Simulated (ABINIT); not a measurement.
# Bi2Se3 (Paraguanajuatite): zone-centre phonons

Which modes does Bi2Se3 (Paraguanajuatite) have at the zone centre?

Main program and level: ABINIT 10.8.3; DFT LDA, scalar-relativistic, plane waves, HGH norm-conserving pseudopotentials.

**1. The structure**

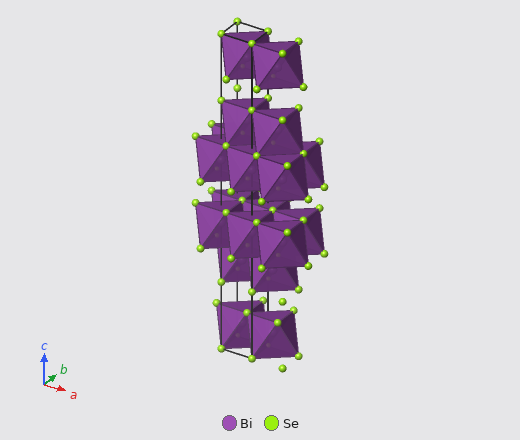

The starting structure, seen slightly off an axis (bismuth purple, selenium green). 2×1×1 cells are drawn. This picture shows the conventional cell, with its axes. Bonds to atoms that aren't drawn are left out. Some periodic images of atoms are drawn too.

Structure file:

```cif
data_structure
_symmetry_space_group_name_H-M 'R-3m:H'
_symmetry_Int_Tables_number 166
_cell_length_a 4.1430
_cell_length_b 4.1430
_cell_length_c 28.6360
_cell_angle_alpha 90.000
_cell_angle_beta 90.000
_cell_angle_gamma 120.000
_cell_volume 425.67
loop_
_atom_site_label
_atom_site_type_symbol
_atom_site_symmetry_multiplicity
_atom_site_Wyckoff_symbol
_atom_site_fract_x
_atom_site_fract_y
_atom_site_fract_z
_atom_site_occupancy
Bi1 Bi 6 c 0.66667 0.33333 0.73413 1
Se1 Se 3 a 0.00000 0.00000 0.00000 1
Se2 Se 6 c 0.33333 0.66667 0.87837 1
```

**2. A first look**

A first run with smearing and empty bands tells whether the crystal has a gap, which decides between fixed occupations and smearing later on.

Contents of probe.abi:

```
# ground state
tolvrs 1.0d-08
prtden 1
prtwf 1

# basis, mesh and filling
ecut 20.0
ixc 7
ngkpt 6 6 6
nshiftk 1
shiftk 0.0 0.0 0.0
istwfk *1
occopt 7
tsmear 0.005
nband 21
nstep 100
diemac 9.0
prtebands 0
prtgsr 0
useylm 1

# cell and atoms
acell 18.59579531 18.59579531 18.59579531
rprim 
    0.2105082144 0.1215369743 0.9700077606
    -0.2105082144 0.1215369743 0.9700077606
    0.0 -0.2430739485 0.9700077606
ntypat 2
znucl 83 34
natom 5
typat 1 1 2 2 2
xred 
    0.4008000000 0.4008000000 0.4008000000
    0.5992000000 0.5992000000 0.5992000000
    0.0 0.0 0.0
    0.2117000000 0.2117000000 0.2117000000
    0.7883000000 0.7883000000 0.7883000000
pp_dirpath "./pseudo"
pseudos "Bi.hgh, Se.hgh"
```

The run is started by

```bash
$ OMP_NUM_THREADS=1 mpirun -n 16 abinit probe.abi > probe.log
```

Numbers of over 12 decimals in the logs are rounded to 6 here.

probe.abo, the main output file:

```text
[banners, grids, parts of the stress and lines that vanish by symmetry left out]
- input  file    -> probe.abi
- output file    -> probe.abo
- root for input  files -> probei
[...]
Symmetries : space group R-3 m (#166); Bravais hR (rhombohedral)
[...]
mpw =        4116          nfft =      512000          nkpt =          32
[...]
== DATASET  1 ==================================================================
[...]
cutoff_energies: {ecut:  20.0, pawecutdg:  -1.0, }
[...]
Exchange-correlation functional for the present dataset will be:
  LDA: Perdew-Wang 92 LSD fit to Ceperley-Alder data - ixc=7
[...]
ETOT  1  -39.594624507719    -3.959E+01 1.966E-02 9.102E+03
 ETOT  2  -39.636079840420    -4.146E-02 3.539E-03 1.373E+04
 ETOT  3  -39.777242479303    -1.412E-01 4.167E-03 1.228E+03
 ETOT  4  -39.789766559853    -1.252E-02 2.967E-04 5.764E+00
 ETOT  5  -39.790007193547    -2.406E-04 1.137E-04 2.395E-01
[...]
ETOT  9  -39.790010401749    -1.478E-10 8.868E-05 9.951E-07
 ETOT 10  -39.790010401765    -1.562E-11 1.442E-05 9.094E-10
 At SCF step   10       vres2   =  9.09E-10 < tolvrs=  1.00E-08 =>converged.
[...]
sigma(1 1)=  9.21564989E-05  sigma(3 2)= -1.07068619E-13
  sigma(2 2)=  9.21564981E-05  sigma(3 1)=  0.00000000E+00
  sigma(3 3)=  9.51069416E-05  sigma(2 1)=  0.00000000E+00
[...]
convergence: {deltae: -1.562E-11, res2:  9.094E-10, residm:  1.442E-05, diffor: null, }
etotal    :  -3.97900104E+01
[...]
sigma(1 1)=  9.21564989E-05  sigma(3 2)= -1.07068619E-13
  sigma(2 2)=  9.21564981E-05  sigma(3 1)=  0.00000000E+00
  sigma(3 3)=  9.51069416E-05  sigma(2 1)=  0.00000000E+00
[...]
- sigma(1 1)=  2.71133781E+00  sigma(3 2)= -3.15006754E-09
- sigma(2 2)=  2.71133778E+00  sigma(3 1)=  0.00000000E+00
- sigma(3 3)=  2.79814283E+00  sigma(2 1)=  0.00000000E+00
[...]
fcart      9.7636564505E-19  2.6615617852E-19 -3.1829870829E-03
           strten      9.2156498940E-05  9.2156498109E-05  9.5106941605E-05
================================================================================

[key lines of the parts left out:]
pressure_GPa:  -2.7403E+00
```

Run time: 25 s. Hardware: 16 MPI ranks of Arm Neoverse V1, shared host; 6.5 min of CPU time.

Numbers from this step:

```
volume per atom   : 28.38 Å³
pressure          : -2.740 GPa
gap on the k-mesh : 0.08816 eV
```

A gap of 0.088 eV on this mesh is too small to trust, so smearing is kept; the printed pressure holds the stress of the finite basis too.

**3. Relaxation**

The harmonic expansion needs vanishing forces, and a free crystal bears no stress, so cell and atoms are brought to rest. Stress is more sensitive to the basis than forces are: the last 3 Ha under the cutoff are smoothed with ecutsm, and the cutoff is raised above that of the later runs.

Contents of relax.abi:

```
# relaxation
ionmov 2
optcell 2
dilatmx 1.08
ntime 40
tolmxf 1.0d-05
tolvrs 1.0d-14
prtwf 0
prtden 0
chksymtnons 0

# basis, mesh and filling
ecut 26.0
ecutsm 3.0
ixc 7
ngkpt 9 9 9
nshiftk 1
shiftk 0.0 0.0 0.0
istwfk *1
occopt 7
tsmear 0.001
nband 21
nstep 100
diemac 9.0
prtebands 0
prtgsr 0
useylm 1

# cell and atoms
acell 18.59579531 18.59579531 18.59579531
rprim 
    0.2105082144 0.1215369743 0.9700077606
    -0.2105082144 0.1215369743 0.9700077606
    0.0 -0.2430739485 0.9700077606
ntypat 2
znucl 83 34
natom 5
typat 1 1 2 2 2
xred 
    0.4008000000 0.4008000000 0.4008000000
    0.5992000000 0.5992000000 0.5992000000
    0.0 0.0 0.0
    0.2117000000 0.2117000000 0.2117000000
    0.7883000000 0.7883000000 0.7883000000
pp_dirpath "./pseudo"
pseudos "Bi.hgh, Se.hgh"
```

The run is started by

```bash
$ OMP_NUM_THREADS=1 mpirun -n 16 abinit relax.abi > relax.log
```

relax.abo, the main output file:

```text
[banners, grids, parts of the stress and lines that vanish by symmetry left out]
- input  file    -> relax.abi
- output file    -> relax.abo
- root for input  files -> relaxi
[...]
Symmetries : space group R-3 m (#166); Bravais hR (rhombohedral)
[...]
mpw =        7677          nfft =      884736          nkpt =          85
[...]
== DATASET  1 ==================================================================
[...]
cutoff_energies: {ecut:  26.0, pawecutdg:  -1.0, }
[...]
Exchange-correlation functional for the present dataset will be:
  LDA: Perdew-Wang 92 LSD fit to Ceperley-Alder data - ixc=7
[...]
ETOT  1  -39.597966644989    -3.960E+01 2.307E-02 1.602E+04
 ETOT  2  -39.641361225282    -4.339E-02 1.745E-02 2.385E+04
 ETOT  3  -39.783218250059    -1.419E-01 1.297E-03 2.143E+03
 ETOT  4  -39.795868545759    -1.265E-02 2.541E-04 1.006E+01
 ETOT  5  -39.796115593744    -2.470E-04 2.673E-04 3.592E-01
[...]
At SCF step   15       vres2   =  1.93E-17 < tolvrs=  1.00E-14 =>converged.
[...]
sigma(1 1)=  6.13695931E-05  sigma(3 2)= -1.06012335E-13
  sigma(2 2)=  6.13695923E-05  sigma(3 1)=  0.00000000E+00
  sigma(3 3)=  6.43213143E-05  sigma(2 1)=  0.00000000E+00
[...]
convergence: {deltae:  6.111E-13, res2:  1.932E-17, residm:  1.098E-05, diffor: null, }
etotal    :  -3.97961185E+01
[...]
ETOT  1  -39.796376530765    -3.980E+01 2.721E+02 1.990E+00
[...]
At SCF step   12       vres2   =  4.56E-15 < tolvrs=  1.00E-14 =>converged.
[...]
sigma(1 1)=  5.03547260E-05  sigma(3 2)= -1.06806951E-13
  sigma(2 2)=  5.03547252E-05  sigma(3 1)=  0.00000000E+00
  sigma(3 3)=  5.33314811E-05  sigma(2 1)=  0.00000000E+00
[...]
convergence: {deltae: -1.855E-12, res2:  4.561E-15, residm:  6.023E-06, diffor: null, }
etotal    :  -3.97964369E+01
[...]
ETOT  1  -39.795461895568    -3.980E+01 2.817E+01 8.934E+01
[...]
At SCF step   14       vres2   =  6.04E-16 < tolvrs=  1.00E-14 =>converged.
[...]
sigma(1 1)= -6.17905810E-06  sigma(3 2)= -1.10800398E-13
  sigma(2 2)= -6.17905895E-06  sigma(3 1)=  0.00000000E+00
  sigma(3 3)= -2.91777745E-06  sigma(2 1)=  0.00000000E+00
[...]
convergence: {deltae:  6.608E-13, res2:  6.045E-16, residm:  6.129E-07, diffor: null, }
etotal    :  -3.97971468E+01
[...]
ETOT  1  -39.797029215688    -3.980E+01 5.399E-07 2.971E+01
[...]
At SCF step   11       vres2   =  4.13E-15 < tolvrs=  1.00E-14 =>converged.
[...]
sigma(1 1)= -4.48431524E-06  sigma(3 2)= -1.10826490E-13
  sigma(2 2)= -4.48431610E-06  sigma(3 1)=  0.00000000E+00
  sigma(3 3)= -9.66348553E-07  sigma(2 1)=  0.00000000E+00
[...]
convergence: {deltae:  2.629E-13, res2:  4.128E-15, residm:  3.666E-10, diffor: null, }
etotal    :  -3.97971815E+01
[...]
ETOT  1  -39.789971079468    -3.979E+01 8.655E+04 1.405E+03
[...]
sigma(1 1)= -3.52229280E-07  sigma(3 2)= -1.11481733E-13
  sigma(2 2)= -3.52230145E-07  sigma(3 1)=  0.00000000E+00
[...]
convergence: {deltae: -5.471E-13, res2:  3.033E-17, residm:  5.494E-07, diffor: null, }
etotal    :  -3.97972962E+01
[...]
ETOT  1  -39.797281577848    -3.980E+01 8.051E-01 3.931E+00
[...]
convergence: {deltae: -3.055E-13, res2:  4.364E-16, residm:  1.907E-09, diffor: null, }
etotal    :  -3.97973035E+01
[...]
ETOT  1  -39.792188773109    -3.979E+01 3.746E+03 8.687E+02
[...]
convergence: {deltae: -1.037E-12, res2:  6.301E-15, residm:  2.667E-01, diffor: null, }
etotal    :  -3.97974352E+01
[...]
ETOT  1  -39.796788057537    -3.980E+01 3.312E-02 7.993E+01
[...]
convergence: {deltae: -7.745E-13, res2:  8.843E-16, residm:  2.212E-06, diffor: null, }
etotal    :  -3.97975063E+01
[...]
ETOT  1  -39.797177173695    -3.980E+01 1.070E+01 6.255E+01
[...]
convergence: {deltae: -3.553E-14, res2:  4.266E-15, residm:  3.050E-08, diffor: null, }
etotal    :  -3.97975465E+01
[...]
ETOT  1  -39.797287611830    -3.980E+01 6.338E-07 5.041E+01
[...]
convergence: {deltae: -1.307E-12, res2:  5.544E-15, residm:  7.960E-10, diffor: null, }
etotal    :  -3.97975526E+01
[...]
ETOT  1  -39.797549532885    -3.980E+01 1.997E-08 6.448E-01
[...]
convergence: {deltae:  1.030E-12, res2:  8.531E-16, residm:  6.825E-12, diffor: null, }
etotal    :  -3.97975531E+01
[...]
ETOT  1  -39.797550879893    -3.980E+01 4.076E+00 5.382E-01
[...]
convergence: {deltae:  7.958E-13, res2:  7.040E-15, residm:  1.128E-10, diffor: null, }
etotal    :  -3.97975539E+01
[...]
ETOT  1  -39.797554815783    -3.980E+01 4.936E-04 9.404E-03
[...]
convergence: {deltae:  1.783E-12, res2:  1.408E-15, residm:  1.218E-11, diffor: null, }
etotal    :  -3.97975551E+01
[...]
ETOT  1  -39.797548049044    -3.980E+01 7.445E-03 1.409E+00
[...]
convergence: {deltae:  1.357E-12, res2:  2.990E-15, residm:  6.935E-10, diffor: null, }
etotal    :  -3.97975559E+01
[...]
ETOT  1  -39.797545813591    -3.980E+01 3.870E-01 1.890E+00
[...]
At SCF step   11       vres2   =  7.21E-16 < tolvrs=  1.00E-14 =>converged.
[...]
sigma(2 2)= -8.53331168E-08  sigma(3 1)=  0.00000000E+00
  sigma(3 3)= -2.07409179E-07  sigma(2 1)=  0.00000000E+00
[...]
convergence: {deltae: -4.263E-14, res2:  7.207E-16, residm:  1.183E-09, diffor: null, }
etotal    :  -3.97975562E+01
[...]
ETOT  1  -39.797555126999    -3.980E+01 4.891E-06 1.960E-01
[...]
ETOT  9  -39.797556200196    -1.180E-12 1.930E-09 1.451E-13
 ETOT 10  -39.797556200195     8.455E-13 1.457E-09 8.738E-15
 At SCF step   10       vres2   =  8.74E-15 < tolvrs=  1.00E-14 =>converged.
[...]
sigma(1 1)=  6.80124140E-09  sigma(3 2)= -1.14224765E-13
  sigma(2 2)=  6.80035532E-09  sigma(3 1)=  0.00000000E+00
  sigma(3 3)= -4.32169863E-08  sigma(2 1)=  0.00000000E+00
[...]
convergence: {deltae:  8.455E-13, res2:  8.738E-15, residm:  1.457E-09, diffor: null, }
etotal    :  -3.97975562E+01
[...]
At Broyd/MD step  16, gradients are converged :
[...]
sigma(1 1)=  6.80124140E-09  sigma(3 2)= -1.14224765E-13
  sigma(2 2)=  6.80035532E-09  sigma(3 1)=  0.00000000E+00
  sigma(3 3)= -4.32169863E-08  sigma(2 1)=  0.00000000E+00
[...]
- sigma(1 1)=  2.00099430E-04  sigma(3 2)= -3.36060861E-09
- sigma(2 2)=  2.00073361E-04  sigma(3 1)=  0.00000000E+00
- sigma(3 3)= -1.27148764E-03  sigma(2 1)=  0.00000000E+00
[...]
fcart      7.2973918201E-22 -9.2048066574E-22 -1.3904793021E-06
           strten      6.8012413973E-09  6.8003553236E-09 -4.3216986310E-08
================================================================================

[key lines of the parts left out:]
pressure_GPa:   2.9044E-04
Total energy (etotal) [Ha]= -3.97975562001951E+01
```

It took 35 min on 16 MPI ranks.

Step by step:

```csv
step,energy less that of the first step (eV),largest force (eV/Å),volume (Å³)
1,0.0000,0.1306,141.89
2,-0.0087,0.1334,141.10
3,-0.0280,0.1916,137.27
4,-0.0289,0.1708,137.29
5,-0.0320,0.0751,136.97
6,-0.0322,0.0811,136.93
7,-0.0358,0.1341,136.01
8,-0.0378,0.1058,135.44
9,-0.0389,0.0334,135.23
10,-0.0390,0.0081,135.30
11,-0.0390,0.0060,135.31
12,-0.0391,0.0094,135.33
13,-0.0391,0.0100,135.34
14,-0.0391,0.0060,135.34
15,-0.0391,0.0020,135.33
16,-0.0391,0.0002,135.33
```

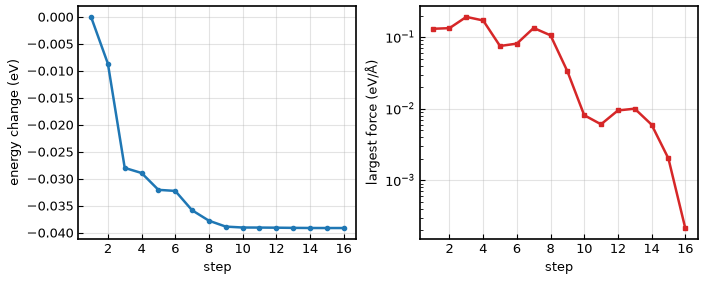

Energy and largest force along the relaxation.

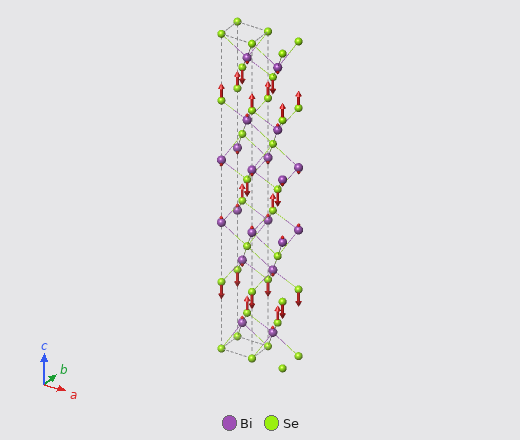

Displacements in the relaxation, exaggerated, measured against the changing cell; the longest in the cell stands for 0.07 Å. Bonds to atoms that aren't drawn are left out. 2×1×1 conventional cells are drawn. Some periodic images of atoms are drawn too.

```
conventional cell, symmetrised  before   after  change
                         a (Å)   4.143   4.103  -1.0 %
                         b (Å)   4.143   4.103  -1.0 %
                         c (Å)  28.636  27.848  -2.8 %
              volume (Å³/atom)   28.38   27.07  -4.6 %
```

The atoms that moved most (Å, as changes of fractional coordinates times the final cell):

```
atom     dx     dy      dz  length
 Se4  0.000  0.000  -0.075   0.075
 Se5  0.000  0.000   0.075   0.075
 Bi2  0.000  0.000  -0.017   0.017
 Bi1  0.000  0.000   0.017   0.017
```

Read from the output:

```
volume per atom   : 27.07 Å³
pressure          : 2.90e-4 GPa
gap on the k-mesh : 0.04680 eV
```

The volume changes by -4.6 % in this run and stands -4.6 % from the first cell.

**4. Self-consistent run for the response**

First-order wavefunctions inherit every error of the ground state, hence the very tight tolvrs. Smearing stays on, as the first look found no gap above 0.3 eV.

Contents of gs.abi:

```
# ground state
tolvrs 1.0d-16
prtden 1
prtwf 1

# basis, mesh and filling
ecut 20.0
ixc 7
ngkpt 9 9 9
nshiftk 1
shiftk 0.0 0.0 0.0
istwfk *1
occopt 7
tsmear 0.001
nband 21
nstep 100
diemac 9.0
prtebands 0
prtgsr 0
useylm 1

# cell and atoms
acell 18.10380754 18.10380754 18.10380754
rprim 
    0.2141362558 0.1236316249 0.9689483398
    -0.2141362558 0.1236316249 0.9689483398
    0.0 -0.2472632498 0.9689483399
ntypat 2
znucl 83 34
natom 5
typat 1 1 2 2 2
xred 
    0.4014218405 0.4014218405 0.4014218405
    0.5985781595 0.5985781595 0.5985781595
    0.0 0.0 0.0
    0.2090173891 0.2090173891 0.2090173891
    0.7909826109 0.7909826109 0.7909826109
pp_dirpath "./pseudo"
pseudos "Bi.hgh, Se.hgh"
```

The run is started by

```bash
$ OMP_NUM_THREADS=1 mpirun -n 16 abinit gs.abi > gs.log
```

gs.abo, the main output file:

```text
[banners, grids, parts of the stress and lines that vanish by symmetry left out]
- input  file    -> gs.abi
- output file    -> gs.abo
- root for input  files -> gsi
[...]
Symmetries : space group R-3 m (#166); Bravais hR (rhombohedral)
[...]
mpw =        3918          nfft =      421875          nkpt =          85
[...]
== DATASET  1 ==================================================================
[...]
cutoff_energies: {ecut:  20.0, pawecutdg:  -1.0, }
[...]
Exchange-correlation functional for the present dataset will be:
  LDA: Perdew-Wang 92 LSD fit to Ceperley-Alder data - ixc=7
[...]
ETOT  1  -39.605010536031    -3.961E+01 2.447E-02 7.414E+03
 ETOT  2  -39.647224465474    -4.221E-02 1.779E-02 1.074E+04
 ETOT  3  -39.780131352366    -1.329E-01 1.210E-03 9.038E+02
 ETOT  4  -39.791174212436    -1.104E-02 3.015E-04 3.765E+00
 ETOT  5  -39.791366092150    -1.919E-04 3.428E-04 7.239E-02
[...]
ETOT 14  -39.791367668267     4.121E-13 6.626E-06 2.091E-15
 ETOT 15  -39.791367668268    -3.553E-13 1.176E-05 1.953E-18
 At SCF step   15       vres2   =  1.95E-18 < tolvrs=  1.00E-16 =>converged.
[...]
sigma(1 1)=  3.11330562E-05  sigma(3 2)=  9.04519188E-13
  sigma(2 2)=  3.11330578E-05  sigma(3 1)=  0.00000000E+00
  sigma(3 3)=  3.08501960E-05  sigma(2 1)=  0.00000000E+00
[...]
convergence: {deltae: -3.553E-13, res2:  1.953E-18, residm:  1.176E-05, diffor: null, }
etotal    :  -3.97913677E+01
[...]
sigma(1 1)=  3.11330562E-05  sigma(3 2)=  9.04519188E-13
  sigma(2 2)=  3.11330578E-05  sigma(3 1)=  0.00000000E+00
  sigma(3 3)=  3.08501960E-05  sigma(2 1)=  0.00000000E+00
[...]
- sigma(1 1)=  9.15966137E-01  sigma(3 2)=  2.66118733E-08
- sigma(2 2)=  9.15966184E-01  sigma(3 1)=  0.00000000E+00
- sigma(3 3)=  9.07644104E-01  sigma(2 1)=  0.00000000E+00
[...]
fcart      3.4483721060E-21 -2.2117749979E-14 -8.2033573348E-05
           strten      3.1133056210E-05  3.1133057805E-05  3.0850196039E-05
================================================================================

[key lines of the parts left out:]
pressure_GPa:  -9.1319E-01
```

Run time: 86 s. Hardware: 16 MPI ranks; 23 min of CPU time.

Numbers from this step:

```yaml
pressure: -0.9132 GPa
gap_on_the_k_mesh: 0.04925 eV
```

The cell stands at -0.91 GPa: the relaxation ran with a smoothed and higher cutoff, and the difference is a stress of the finite basis.

(Continued in part 2 of 4.)

[Host names and launcher messages were left out of these logs when they were recorded.]

[Logs are printed without paths, hosts, clocks, repeated set-up lines and the standing remarks that a program may print on its own settings, such as how far it seeks lower states.]

[Hosts, paths, dates, database ids (printed as entryN), source tags and the programs' standing remarks are cut or masked in the printed files.]
